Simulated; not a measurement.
# Geometry relaxation, with input and output: NaTi$_{8}$Al$_{24}$ (part 1 of 3)

- system: NaTi$_{8}$Al$_{24}$ (slab, 33 atoms in the cell)
- method: DFT PBE, scalar-relativistic, plane waves, PAW, no spin polarisation

The structure derives from an entry of the Crystallography Open Database. The input holds or restrains some coordinates. Forces given for the steps count only the free coordinates. It belongs to a series of runs on one base structure; here: Na at the far end of a hop. Figures and captions count atoms from 1; the log counts them from 0 in places.

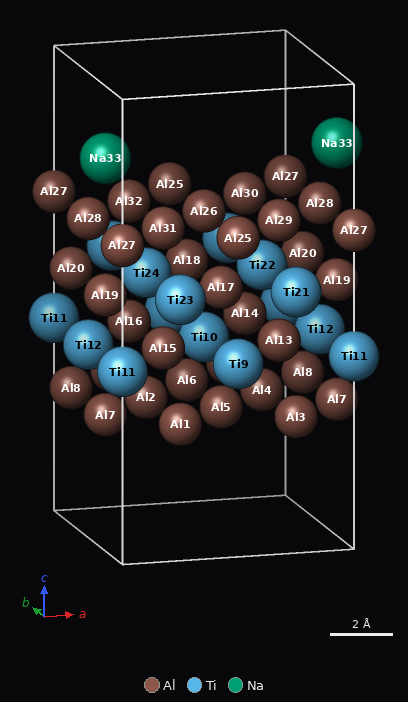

Figure 1. The starting structure (spheres-only view of the cell of the calculation, with the vacuum cut short, seen slightly off an axis; atoms are numbered from 1 in the order of the input). An atom can appear more than once, as a periodic image.

Summary

- outcome: converged under the restraints of the input
- electrons treated: 177
- free energy: −34384.5806 eV
- work function, top face: 2.56 eV
- work function, bottom face: 4.32 eV
- Fermi energy: 0.952 eV
- gap on the k-point mesh: none (metallic)
- final volume: 1581.07 Å³
- work function (upper face): 2.56 eV
- largest force (length of the vector) at the end, held atoms and coordinates included: 0.313 eV/Å
- hardware: 4 threads of AMD EPYC (Zen 5), 16 GiB of memory available, shared host
- wall time: 83 s (CPU time 5.3 min)
- peak memory: 4.4 GiB

The program warns: the exchange-correlation potential is rough where the density is thin.

Input file
```yaml
crystal:
  lattice:
    - [7.8665414432, 0.0, 0.0]
    - [0.0, 8.0154941126, 0.0]
    - [0.0, 0.0, 25.0747359983]
  atoms:
    - { symbol: Al, position: [0.25, 0.0, 0.3389866198] }
    - { symbol: Al, position: [0.25, 0.5, 0.3389866198] }
    - { symbol: Al, position: [0.75, 0.0, 0.3389866198] }
    - { symbol: Al, position: [0.75, 0.5, 0.3389866198] }
    - { symbol: Al, position: [0.5, 0.25, 0.3389866198] }
    - { symbol: Al, position: [0.5, 0.75, 0.3389866198] }
    - { symbol: Al, position: [0.0, 0.25, 0.3389866198] }
    - { symbol: Al, position: [0.0, 0.75, 0.3389866198] }
    - { symbol: Ti, position: [0.5, 0.0, 0.4145827908] }
    - { symbol: Ti, position: [0.5, 0.5, 0.4145827908] }
    - { symbol: Ti, position: [0.0, 0.0, 0.4145827908] }
    - { symbol: Ti, position: [0.0, 0.5, 0.4145827908] }
    - { symbol: Al, position: [0.75, 0.25, 0.4227658129] }
    - { symbol: Al, position: [0.75, 0.75, 0.4227658129] }
    - { symbol: Al, position: [0.25, 0.25, 0.4227658129] }
    - { symbol: Al, position: [0.25, 0.75, 0.4227658129] }
    - { symbol: Al, position: [0.5, 0.25, 0.4988611906] }
    - { symbol: Al, position: [0.5, 0.75, 0.4988611906] }
    - { symbol: Al, position: [0.0, 0.25, 0.4988611906] }
    - { symbol: Al, position: [0.0, 0.75, 0.4988611906] }
    - { symbol: Ti, position: [0.75, 0.0, 0.5056031756] }
    - { symbol: Ti, position: [0.75, 0.5, 0.5056031756] }
    - { symbol: Ti, position: [0.25, 0.0, 0.5056031756] }
    - { symbol: Ti, position: [0.25, 0.5, 0.5056031756] }
    - { symbol: Al, position: [0.5, 0.0, 0.5832138075] }
    - { symbol: Al, position: [0.5, 0.5, 0.5832138075] }
    - { symbol: Al, position: [0.0, 0.0, 0.5832138075] }
    - { symbol: Al, position: [0.0, 0.5, 0.5832138075] }
    - { symbol: Al, position: [0.75, 0.25, 0.5833063176] }
    - { symbol: Al, position: [0.75, 0.75, 0.5833063176] }
    - { symbol: Al, position: [0.25, 0.25, 0.5833063176] }
    - { symbol: Al, position: [0.25, 0.75, 0.5833063176] }
    - { symbol: Na, position: [0.0001867014, 0.2502032663, 0.6815544853] }
basis:
  ecutwfc: 420
kpoints:
  mp_grid: { grid: [4, 4, 1] }
hamiltonian:
  xc: pbe
scf:
  occupations: { method: gaussian, width: 0.1 }
output:
  forces: true
  eigenvalues: true
  write_density: true
  write_potential: true
  elf: true
  volumetric_format: npy
relax:
  adjacent_minimum: "off"
  f_tol: 0.02
  max_steps: 70
  constraints: [{ sites: [0, 1, 2, 3, 4, 5, 6, 7, 8, 9, 10, 11, 12, 13, 14, 15] }]
efield:
  axis: 3
  dipole_correction: true
  ramp_width: 0.04
```

Launched with:
```bash
dft run input.yaml --threads 4 --pin off --max-ram 10240MiB --backend cpu --events-out ev --progress --plain --runs-dir out
```

What the program printed
```
Engine: dft, x86_64-unknown-linux-gnu
Pseudopotentials: kind: paw
Pseudopotential: Al, paw, valence charge 3, recommended cutoff 420 eV (normal), Al.paw
Pseudopotential: Ti, paw, valence charge 12, recommended cutoff 420 eV (normal), Ti.paw
Pseudopotential: Na, paw, valence charge 9, recommended cutoff 420 eV (normal), Na.paw
Functional definition: PBE
  parameter kappa = 0.804
  parameter beta = 0.06672455060314922
  exchange = pbe_x(kappa = kappa, mu = beta*pi^2/3)
  correlation = pbe_c(beta = beta)
Crystal: 33 atoms, lattice volume = 1581.068 Å³
Basis set: ecut = 420 eV, 30887 PW (Γ), exchange–correlation on 108×108×360 points (8 copies of the dense FFT grid, shifted against one another)
Bands: 122, of which v1, the nominal top of the filled ones, is band 89 counted from 1 (88 counted from 0)
Symmetry: 1 space group operations
Space group: P1 (ITA 1), of the structure as read, at distance tolerance 1.2e-4 Å
k-points: 10 of 16 (time reversal used)
Non-local potential: Al, projectors of the file, l = 0: 2, l = 1: 2, l = 2: 1
Non-local potential: Ti, projectors of the file, l = 0: 3, l = 1: 2, l = 2: 3, l = 3: 1
Non-local potential: Na, projectors of the file, l = 0: 3, l = 1: 2, l = 2: 1
PAW form: soft (Blöchl's): semilocal exchange-correlation on the pseudo side does not see the compensation charge
PAW one-centre angular grid: Al, 110 points (default); XC on 64 Gauss nodes
PAW one-centre angular grid: Ti, 590 points (default); XC on 64 Gauss nodes
PAW one-centre angular grid: Na, 110 points (default); XC on 64 Gauss nodes
Initial density: superposition of atomic densities (neutral atoms: chi_scale 0, normalization atom), corrected by the library's trained network
Initial wavefunctions: pseudopotential atomic-orbital guess
Functional: x = pbe(κ = 0.804, μ = 0.2195149727645171), c = pbe(β = 0.06672455060314922)
SCF iter   1: F=—  HF=-34384.583690 eV  |F-HF|=—  |Δ(HF+E_count)|=         —  Δρ=2.57e-3  dr2=7.70e-1  ethr=1.77e-3  p=0.478 e·Å  D=5.47e-2 V/Å  ΔV_dip=-1.37 eV  dr2_dipole=3.06e-1  V_vac-E_F(+/−)=2.81/4.18 eV  ⟨swp⟩=11.5  Hψ=6791  notcnv=0
efield: sawtooth ramp at fractional position 0.9903 (placed from the atoms, in the widest stretch of the axis that holds none; the zero of the levels goes with the place), width 0.0400; the density the first Hamiltonian is built on has a dipole p = 0.478 e·Å; the dipole correction subtracts the counter field D = 5.47e-2 V/Å, which shifts the + side's vacuum level by -1.37 eV against the − side's; the planar-averaged density in the ramp window peaks in size at 1.2e-5 e/Å³
preconditioner: auto → LDOS  [metal: Δε(μ)=0.046 eV  Ē_g=4.591 eV  σ=0.100 eV  W_gap=0.25  n_scr=194 (ndim 8)  ℏωp=9.6 eV  f_vac=0.557  D(μ)=17.73/eV (n_scr^D=74)  β→1.0]
SCF iter   2: F=—  HF=-34384.549968 eV  |F-HF|=—  |Δ(HF+E_count)|=   3.37e-2  Δρ=8.71e-4  dr2=2.22e-2  ethr=4.35e-4  p=0.582 e·Å  D=6.66e-2 V/Å  ΔV_dip=-1.67 eV  dr2_dipole=3.14e-5  V_vac-E_F(+/−)=2.62/4.29 eV  ⟨swp⟩=2.3  Hψ=1787  notcnv=0  defer=203
SCF iter   3: F=—  HF=-34384.549610 eV  |F-HF|=—  |Δ(HF+E_count)|=   3.58e-4  Δρ=3.84e-4  dr2=4.49e-3  ethr=1.25e-5  p=0.601 e·Å  D=6.87e-2 V/Å  ΔV_dip=-1.72 eV  dr2_dipole=5.23e-4  V_vac-E_F(+/−)=2.59/4.31 eV  ⟨swp⟩=3.4  Hψ=2319  notcnv=0  defer=203
SCF iter   4: F=—  HF=-34384.549980 eV  |F-HF|=—  |Δ(HF+E_count)|=   3.70e-4  Δρ=6.86e-5  dr2=2.45e-4  ethr=2.54e-6  p=0.608 e·Å  D=6.96e-2 V/Å  ΔV_dip=-1.75 eV  dr2_dipole=6.34e-5  V_vac-E_F(+/−)=2.57/4.32 eV  ⟨swp⟩=2.0  Hψ=1525  notcnv=0  defer=148
SCF iter   5: F=—  HF=-34384.550033 eV  |F-HF|=—  |Δ(HF+E_count)|=   5.31e-5  Δρ=2.70e-5  dr2=2.63e-5  ethr=1.39e-7  p=0.611 e·Å  D=7.00e-2 V/Å  ΔV_dip=-1.75 eV  dr2_dipole=9.32e-7  V_vac-E_F(+/−)=2.57/4.32 eV  ⟨swp⟩=2.1  Hψ=1739  notcnv=0  defer=90
iter 6 did not close the SCF: its close was put off until two iterations running show no level that it waits for move by more than its bar (scf_convergence_deferred on its scf_iter line)
SCF iter   6: F=-34384.550037 eV  HF=-34384.550038 eV  |F-HF|=3.39e-7  |Δ(HF+E_count)|=   4.32e-6  Δρ=8.21e-6  dr2=1.69e-6  ethr=5.65e-9  p=0.612 e·Å  D=7.01e-2 V/Å  ΔV_dip=-1.76 eV  dr2_dipole=5.25e-8  V_vac-E_F(+/−)=2.57/4.32 eV  ⟨swp⟩=36.9  Hψ=14350  notcnv=0
SCF iter   7: F=-34384.550038 eV  HF=-34384.550038 eV  |F-HF|=3.58e-8  |Δ(HF+E_count)|=   4.37e-7  Δρ=2.13e-6  dr2=1.53e-7  ethr=9.56e-10  p=0.612 e·Å  D=7.01e-2 V/Å  ΔV_dip=-1.76 eV  dr2_dipole=1.12e-8  V_vac-E_F(+/−)=2.56/4.32 eV  ⟨swp⟩=15.0  Hψ=9236  notcnv=0
SCF 1 converged in 7 iterations: F = -34384.550038 eV  dr2 = 1.53e-7
  greatest PAW one-centre occupation: 0.999 electrons in one spin orbital (limit 2), on the Na atom at site 32 (counted from 0), in its partial waves of l = 0
relax step   1: F+E_penalty+E_count = -34384.55003802 eV  Δ(F+E_penalty+E_count) = +0.000e0 eV  max|allowed force component| = 2.366e-1 eV/Å  Δτ_max = 0.0000 Å  (7 SCF iters, dr2 threshold 1.00e-5 eV, accepted)
Initial density: handed on by an earlier stage of this run
Initial wavefunctions: those handed on with the density
iter 1 solved again at ethr=1.56e-4 eV; its pass at ethr=3.10e-3 eV (dr2=2.77e-1 eV) is discarded
SCF iter   1: F=—  HF=-34384.592424 eV  |F-HF|=—  |Δ(HF+E_count)|=         —  Δρ=1.82e-3  dr2=2.70e-1  ethr=1.56e-4  p=0.612 e·Å  D=7.01e-2 V/Å  ΔV_dip=-1.76 eV  dr2_dipole=1.10e-2  V_vac-E_F(+/−)=2.58/4.34 eV  ⟨swp⟩=1.0  Hψ=3611  notcnv=0  defer=185
efield: sawtooth ramp at fractional position 0.9903 (handed on by an earlier solve), width 0.0400; the density the first Hamiltonian is built on has a dipole p = 0.612 e·Å; the dipole correction subtracts the counter field D = 7.01e-2 V/Å, which shifts the + side's vacuum level by -1.76 eV against the − side's; the planar-averaged density in the ramp window peaks in size at 5.9e-7 e/Å³
preconditioner: auto → LDOS  [metal: Δε(μ)=0.068 eV  Ē_g=4.579 eV  σ=0.100 eV  W_gap=0.37  n_scr=194 (ndim 8)  ℏωp=9.6 eV  f_vac=0.558  D(μ)=16.61/eV (n_scr^D=74)  β→1.0]
SCF iter   2: F=—  HF=-34384.571800 eV  |F-HF|=—  |Δ(HF+E_count)|=   2.06e-2  Δρ=6.47e-4  dr2=2.70e-2  ethr=1.52e-4  p=0.603 e·Å  D=6.90e-2 V/Å  ΔV_dip=-1.73 eV  dr2_dipole=7.85e-4  V_vac-E_F(+/−)=2.60/4.33 eV  ⟨swp⟩=2.0  Hψ=1392  notcnv=0  defer=185
SCF iter   3: F=—  HF=-34384.569531 eV  |F-HF|=—  |Δ(HF+E_count)|=   2.27e-3  Δρ=1.61e-4  dr2=2.21e-3  ethr=1.53e-5  p=0.598 e·Å  D=6.85e-2 V/Å  ΔV_dip=-1.72 eV  dr2_dipole=3.42e-5  V_vac-E_F(+/−)=2.61/4.33 eV  ⟨swp⟩=2.1  Hψ=1519  notcnv=0  defer=185
SCF iter   4: F=—  HF=-34384.570222 eV  |F-HF|=—  |Δ(HF+E_count)|=   6.91e-4  Δρ=3.68e-5  dr2=5.10e-5  ethr=1.25e-6  p=0.597 e·Å  D=6.84e-2 V/Å  ΔV_dip=-1.71 eV  dr2_dipole=8.90e-9  V_vac-E_F(+/−)=2.61/4.33 eV  ⟨swp⟩=2.0  Hψ=1669  notcnv=0  defer=194
iter 5 did not close the SCF: its close was put off until two iterations running show no level that it waits for move by more than its bar (scf_convergence_deferred on its scf_iter line)
SCF iter   5: F=-34384.570226 eV  HF=-34384.570226 eV  |F-HF|=1.78e-7  |Δ(HF+E_count)|=   3.31e-6  Δρ=9.89e-6  dr2=2.69e-6  ethr=1.98e-9  p=0.597 e·Å  D=6.83e-2 V/Å  ΔV_dip=-1.71 eV  dr2_dipole=2.68e-8  V_vac-E_F(+/−)=2.61/4.32 eV  ⟨swp⟩=29.5  Hψ=13939  notcnv=0
iter 6 did not close the SCF: its close was put off until two iterations running show no level that it waits for move by more than its bar (scf_convergence_deferred on its scf_iter line)
SCF iter   6: F=-34384.570227 eV  HF=-34384.570227 eV  |F-HF|=1.21e-7  |Δ(HF+E_count)|=   1.41e-6  Δρ=3.02e-6  dr2=2.61e-7  ethr=1.52e-9  p=0.596 e·Å  D=6.82e-2 V/Å  ΔV_dip=-1.71 eV  dr2_dipole=5.22e-10  V_vac-E_F(+/−)=2.61/4.32 eV  ⟨swp⟩=13.4  Hψ=9174  notcnv=0
SCF iter   7: F=-34384.570227 eV  HF=-34384.570227 eV  |F-HF|=2.46e-8  |Δ(HF+E_count)|=   1.99e-7  Δρ=9.32e-7  dr2=2.41e-8  ethr=1.47e-10  p=0.596 e·Å  D=6.82e-2 V/Å  ΔV_dip=-1.71 eV  dr2_dipole=1.03e-11  V_vac-E_F(+/−)=2.61/4.32 eV  ⟨swp⟩=12.1  Hψ=8362  notcnv=0
SCF 2 converged in 7 iterations: F = -34384.570227 eV  dr2 = 2.41e-8
relax step   2: F+E_penalty+E_count = -34384.57022725 eV  Δ(F+E_penalty+E_count) = -2.019e-2 eV  max|allowed force component| = 8.023e-2 eV/Å  Δτ_max = 0.0791 Å  (7 SCF iters, dr2 threshold 3.50e-6 eV, accepted)
SCF iter   1: F=—  HF=-34384.583408 eV  |F-HF|=—  |Δ(HF+E_count)|=         —  Δρ=8.78e-4  dr2=5.66e-2  ethr=3.31e-4  p=0.596 e·Å  D=6.82e-2 V/Å  ΔV_dip=-1.71 eV  dr2_dipole=2.02e-3  V_vac-E_F(+/−)=2.60/4.31 eV  ⟨swp⟩=2.1  Hψ=2070  notcnv=0  defer=204
efield: sawtooth ramp at fractional position 0.9903 (handed on by an earlier solve), width 0.0400; the density the first Hamiltonian is built on has a dipole p = 0.596 e·Å; the dipole correction subtracts the counter field D = 6.82e-2 V/Å, which shifts the + side's vacuum level by -1.71 eV against the − side's; the planar-averaged density in the ramp window peaks in size at 9.3e-7 e/Å³
preconditioner: auto → LDOS  [metal: Δε(μ)=0.029 eV  Ē_g=4.574 eV  σ=0.100 eV  W_gap=0.16  n_scr=194 (ndim 8)  ℏωp=9.6 eV  f_vac=0.557  D(μ)=18.21/eV (n_scr^D=74)  β→1.0]
SCF iter   2: F=—  HF=-34384.579123 eV  |F-HF|=—  |Δ(HF+E_count)|=   4.29e-3  Δρ=2.60e-4  dr2=1.93e-3  ethr=3.20e-5  p=0.604 e·Å  D=6.91e-2 V/Å  ΔV_dip=-1.73 eV  dr2_dipole=6.09e-9  V_vac-E_F(+/−)=2.59/4.32 eV  ⟨swp⟩=1.1  Hψ=1443  notcnv=0  defer=204
SCF iter   3: F=—  HF=-34384.579063 eV  |F-HF|=—  |Δ(HF+E_count)|=   5.99e-5  Δρ=8.68e-5  dr2=2.61e-4  ethr=1.09e-6  p=0.606 e·Å  D=6.94e-2 V/Å  ΔV_dip=-1.74 eV  dr2_dipole=1.05e-5  V_vac-E_F(+/−)=2.58/4.32 eV  ⟨swp⟩=2.1  Hψ=1826  notcnv=0  defer=204
SCF iter   4: F=—  HF=-34384.579973 eV  |F-HF|=—  |Δ(HF+E_count)|=   9.10e-4  Δρ=1.86e-5  dr2=1.16e-5  ethr=1.48e-7  p=0.606 e·Å  D=6.94e-2 V/Å  ΔV_dip=-1.74 eV  dr2_dipole=3.26e-7  V_vac-E_F(+/−)=2.58/4.32 eV  ⟨swp⟩=2.0  Hψ=1828  notcnv=0  defer=204
SCF iter   5: F=—  HF=-34384.579974 eV  |F-HF|=—  |Δ(HF+E_count)|=   1.09e-6  Δρ=4.33e-6  dr2=6.52e-7  ethr=6.53e-9  p=0.606 e·Å  D=6.94e-2 V/Å  ΔV_dip=-1.74 eV  dr2_dipole=3.64e-8  V_vac-E_F(+/−)=2.58/4.32 eV  ⟨swp⟩=2.5  Hψ=1763  notcnv=0  defer=204
SCF iter   6: F=-34384.579975 eV  HF=-34384.579975 eV  |F-HF|=2.96e-8  |Δ(HF+E_count)|=   5.18e-7  Δρ=1.73e-6  dr2=7.04e-8  ethr=2.27e-10  p=0.607 e·Å  D=6.94e-2 V/Å  ΔV_dip=-1.74 eV  dr2_dipole=7.53e-10  V_vac-E_F(+/−)=2.58/4.32 eV  ⟨swp⟩=24.8  Hψ=11022  notcnv=0
SCF 3 converged in 6 iterations: F = -34384.579975 eV  dr2 = 7.04e-8
relax step   3: F+E_penalty+E_count = -34384.57997487 eV  Δ(F+E_penalty+E_count) = -9.748e-3 eV  max|allowed force component| = 4.108e-2 eV/Å  Δτ_max = 0.0480 Å  (6 SCF iters, dr2 threshold 4.02e-7 eV, accepted)
SCF iter   1: F=—  HF=-34384.579690 eV  |F-HF|=—  |Δ(HF+E_count)|=         —  Δρ=1.32e-4  dr2=6.12e-4  ethr=3.23e-5  p=0.607 e·Å  D=6.94e-2 V/Å  ΔV_dip=-1.74 eV  dr2_dipole=1.40e-4  V_vac-E_F(+/−)=2.58/4.32 eV  ⟨swp⟩=2.0  Hψ=1840  notcnv=0  defer=80
efield: sawtooth ramp at fractional position 0.9903 (handed on by an earlier solve), width 0.0400; the density the first Hamiltonian is built on has a dipole p = 0.607 e·Å; the dipole correction subtracts the counter field D = 6.94e-2 V/Å, which shifts the + side's vacuum level by -1.74 eV against the − side's; the planar-averaged density in the ramp window peaks in size at 1.1e-6 e/Å³
preconditioner: auto → LDOS  [metal: Δε(μ)=0.033 eV  Ē_g=4.569 eV  σ=0.100 eV  W_gap=0.18  n_scr=194 (ndim 8)  ℏωp=9.6 eV  f_vac=0.557  D(μ)=17.89/eV (n_scr^D=74)  β→1.0]
SCF iter   2: F=—  HF=-34384.579657 eV  |F-HF|=—  |Δ(HF+E_count)|=   3.28e-5  Δρ=5.04e-5  dr2=1.17e-4  ethr=3.46e-7  p=0.614 e·Å  D=7.02e-2 V/Å  ΔV_dip=-1.76 eV  dr2_dipole=3.36e-6  V_vac-E_F(+/−)=2.56/4.32 eV  ⟨swp⟩=2.4  Hψ=1957  notcnv=0  defer=79
SCF iter   3: F=—  HF=-34384.579651 eV  |F-HF|=—  |Δ(HF+E_count)|=   6.11e-6  Δρ=1.58e-5  dr2=1.08e-5  ethr=6.59e-8  p=0.614 e·Å  D=7.03e-2 V/Å  ΔV_dip=-1.76 eV  dr2_dipole=7.17e-7  V_vac-E_F(+/−)=2.56/4.32 eV  ⟨swp⟩=2.1  Hψ=1614  notcnv=0  defer=79
SCF iter   4: F=—  HF=-34384.580578 eV  |F-HF|=—  |Δ(HF+E_count)|=   9.26e-4  Δρ=6.22e-6  dr2=9.37e-7  ethr=6.08e-9  p=0.615 e·Å  D=7.04e-2 V/Å  ΔV_dip=-1.77 eV  dr2_dipole=1.10e-7  V_vac-E_F(+/−)=2.56/4.32 eV  ⟨swp⟩=2.9  Hψ=2144  notcnv=0  defer=79
SCF iter   5: F=-34384.580578 eV  HF=-34384.580578 eV  |F-HF|=2.51e-8  |Δ(HF+E_count)|=   1.20e-7  Δρ=1.17e-6  dr2=4.89e-8  ethr=5.65e-11  p=0.615 e·Å  D=7.04e-2 V/Å  ΔV_dip=-1.77 eV  dr2_dipole=2.97e-10  V_vac-E_F(+/−)=2.56/4.32 eV  ⟨swp⟩=20.8  Hψ=10807  notcnv=0
SCF 4 converged in 5 iterations: F = -34384.580578 eV  dr2 = 4.89e-8
relax step   4: F+E_penalty+E_count = -34384.58057784 eV  Δ(F+E_penalty+E_count) = -6.030e-4 eV  max|allowed force component| = 1.228e-2 eV/Å  Δτ_max = 0.0282 Å  (5 SCF iters, accepted)
```
